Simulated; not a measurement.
Consider GdRu2, space group R-3m.

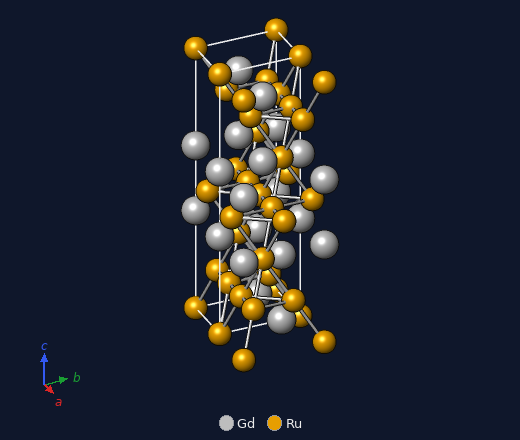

The structure (gadolinium light grey, ruthenium orange). 2×1×1 conventional cells are drawn. Some periodic images of atoms are drawn too.

```xyz
6
Lattice="2.6698 1.5414 4.3487 -2.6698 1.5414 4.3487 0.0000 -3.0828 4.3487" Properties=species:S:1:pos:R:3 pbc="T T T"
Gd    0.0000    0.0000    4.8930
Gd    0.0000    0.0000    8.1540
Ru    0.0000    0.0000   13.0462
Ru    0.0000   -1.5413    2.1748
Ru    1.3348    0.7706    2.1748
Ru   -1.3348    0.7706    2.1748
```

Method: PBE with U = 6 eV on Gd f; plane-wave spin-polarised DFT, collinear, PAW, self-consistent single point; PAW set soft_1. Settings: cutoff 420 eV, 8×8×8 k-mesh, Fermi-Dirac occupations, smearing width 0.05 eV, search for lower states off, initial order ferro ++, supercell matrix ([1, 0, 0], [0, 1, 0], [0, 0, 1]), start orbitals atoms, PAW set soft 1, starting moments 7 7 0 0 0 0 μB. The run is spin-polarised. Functional: PBE with U = 6 eV on Gd f. The cell is a computed entry of a database, at its computed volume; whether it is the phase that this substance takes at low temperature was not checked, so the results belong to this structure alone. The program's own search for lower states was off in the run that this rests on. The 4f shell is half filled, so it carries no orbital moment to first order.

Q: What does the calculation give for the site moment?

By Hund's rule a half-filled 4f shell holds seven parallel spins, so Gd carries about 7 μB. The site moments add up to 13.16 μB, near the cell's 13.45 μB; the rest lies between the atoms. Symmetry leaves 3 kinds of site among the 6 atoms, and equivalent atoms carry values of equal size. Of the site moment by atom, the largest in size is 7.13 μB, on Gd2.

Site moment by atom:

```
atom  site moment (μB)
 Gd1              7.13
 Gd2              7.13
 Ru3             -0.27
 Ru4             -0.27
 Ru5             -0.27
 Ru6             -0.27
```

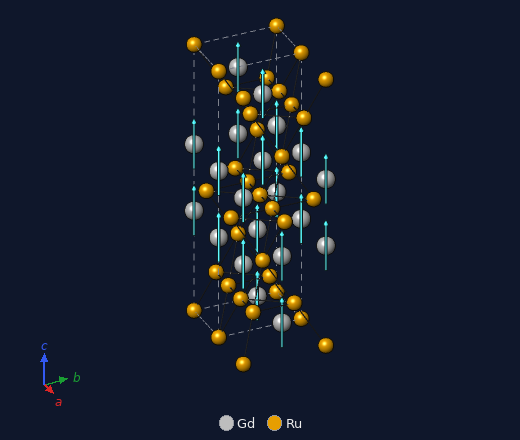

Site moment as arrows, the longest 7.13 μB. Up and down stand for the sign. Arrows give size and sign along the axis of quantisation, drawn up and down the page. 2×1×1 conventional cells are drawn.

Measured cost: 44 s on 4 threads of Arm Neoverse V1, shared host (SCF, PBE+U, spin-polarised, GdRu2, 6 atoms, k-mesh 8×8×8, cutoff 420 eV).

[Logs and program files are shortened in this print: banners, set-up blocks, solver, clock and traceback lines can be left out without a mark of their own.]

[Logs are printed without paths, hosts, clocks, repeated set-up lines and the standing remarks that a program may print on its own settings, such as how far it seeks lower states.]

[Hosts, paths, dates, database ids (printed as entryN), source tags and the programs' standing remarks are cut or masked in the printed files.]

[Where a cell is said to come from a database of computed structures, the database is the Materials Project.]
